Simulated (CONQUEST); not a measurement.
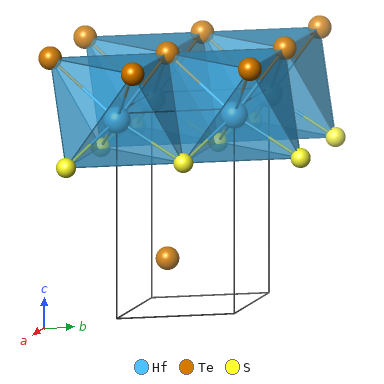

System: HfTeS, space group P3m1 (No. 156). The picture shows the conventional cell.

Starting cell:
```cif
data_structure
_symmetry_space_group_name_H-M 'P 1'
_symmetry_Int_Tables_number 1
_cell_length_a 3.8154
_cell_length_b 6.6061
_cell_length_c 6.6084
_cell_angle_alpha 90.000
_cell_angle_beta 90.000
_cell_angle_gamma 90.000
_cell_volume 166.56
loop_
_atom_site_label
_atom_site_type_symbol
_atom_site_fract_x
_atom_site_fract_y
_atom_site_fract_z
_atom_site_occupancy
Hf1 Hf 0.00000 0.02986 0.66667 1
Hf2 Hf 0.50000 0.02986 0.16667 1
Te1 Te 0.00000 0.74743 0.00000 1
Te2 Te 0.50000 0.74743 0.50000 1
S1 S 0.00000 0.22271 0.33333 1
S2 S 0.50000 0.22271 0.83333 1
```

How it was computed, with CONQUEST 1.3: DFT in numerical atomic orbitals with pseudopotentials, no spin polarisation; energies at scaled volumes of the given cell, shape and fractions fixed, counted from the fit's minimum, third-order Birch-Murnaghan fit. Level: PBE.

k mesh 7×4×4; occupations Fermi–Dirac; smearing width 0.05 eV; potentials PseudoDojo NC PBE; program settings basis DZP, grid points 36,64,64.

Describe the result: the energy against volume. The volume takes the values 26.10, 26.65, 27.21, 27.76, 28.32, 28.87, 29.43 Å³/atom.

A third-order Birch–Murnaghan fit gives V0 = 28.23 Å³/atom, B0 = 71.8 GPa and B′ = 4.3. The energy is 41.43 meV/atom at volume 26.10 Å³/atom and 10.69 meV/atom at 29.43 Å³/atom; the lowest computed point is at volume 28.32 Å³/atom (0.06 meV/atom).

```json
{"volume (Å³/atom)": "26.10", "energy (meV/atom)": "41.43"}
{"volume (Å³/atom)": "26.65", "energy (meV/atom)": "21.74"}
{"volume (Å³/atom)": "27.21", "energy (meV/atom)": "8.76"}
{"volume (Å³/atom)": "27.76", "energy (meV/atom)": "1.88"}
{"volume (Å³/atom)": "28.32", "energy (meV/atom)": "0.06"}
{"volume (Å³/atom)": "28.87", "energy (meV/atom)": "3.09"}
{"volume (Å³/atom)": "29.43", "energy (meV/atom)": "10.69"}
```

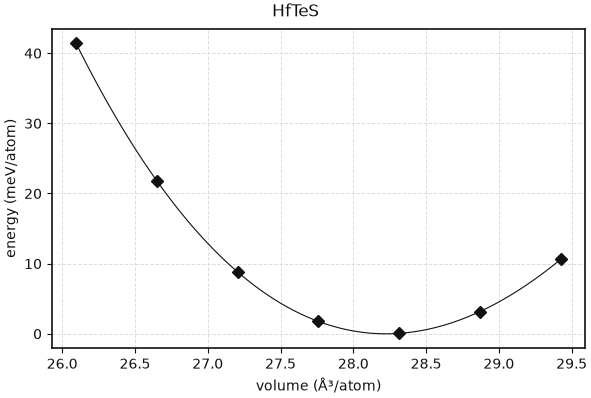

Note: shape and atomic fractions are frozen while scaling, which makes layered, chain and framework solids too stiff.

Timing: the PBE equation of state behind this needed 8.6 min on one thread of Intel Xeon 6975P-C (Granite Rapids). The host was shared with other jobs, which can slow a run.
